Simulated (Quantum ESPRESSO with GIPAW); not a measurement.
# Why F(1) and F(2) differ in the NMR of KNbF₆

KNbF₆, tetragonal, space group P4̄c2 (No. 116). The magnetic shielding tensors come from a GIPAW calculation (PBEsol, Quantum ESPRESSO), after atoms and cell had been relaxed. The method adds up four parts: the currents of the core electrons, of the valence electrons as smooth waves, and two corrections for what these waves miss close to the nucleus, one diamagnetic and one paramagnetic.

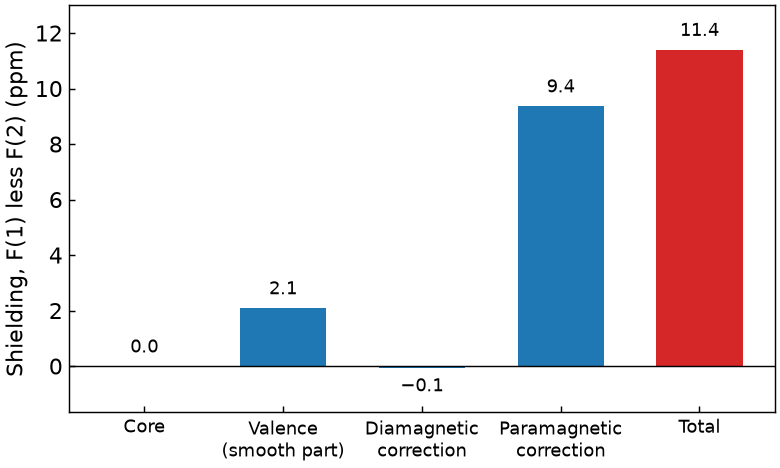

| site | neighbours | core | valence | diamagnetic corr. | paramagnetic corr. | shielding (ppm) |
| --- | --- | --- | --- | --- | --- | --- |
| F(2) | one Nb and one K at 1.90 to 2.59 Å | 305.8 | 35.9 | 43.0 | −383.8 | 0.9 |
| F(1) | one Nb and two K at 1.91 to 3.01 Å | 305.8 | 38.0 | 42.9 | −374.4 | 12.3 |

F(1) is shielded by 11.4 ppm more than F(2). Most of this, 9.4 ppm, comes from the paramagnetic correction. The core part is that of the free atom and so the same on both. The paramagnetic part depends on how easily the field mixes filled with empty states around the atom, which is where neighbours and bonds tell.

Measured cost of this study's runs, whether or not they are used above (PBEsol, KNbF6, 16 atoms, k-mesh 4×4×3, cutoff 55 Ry), all on 4 MPI ranks of Arm Neoverse V1, shared host:

| program | run | wall time |
| --- | --- | --- |
| Quantum ESPRESSO's pw.x | SCF | 93 s |
| Quantum ESPRESSO's gipaw.x | NMR shieldings | 14 min |

Each time is that of one step. Some steps read the files of earlier runs, which need not all be listed here.

[This study's Quantum ESPRESSO runs used a patched development version (8.0dev).]
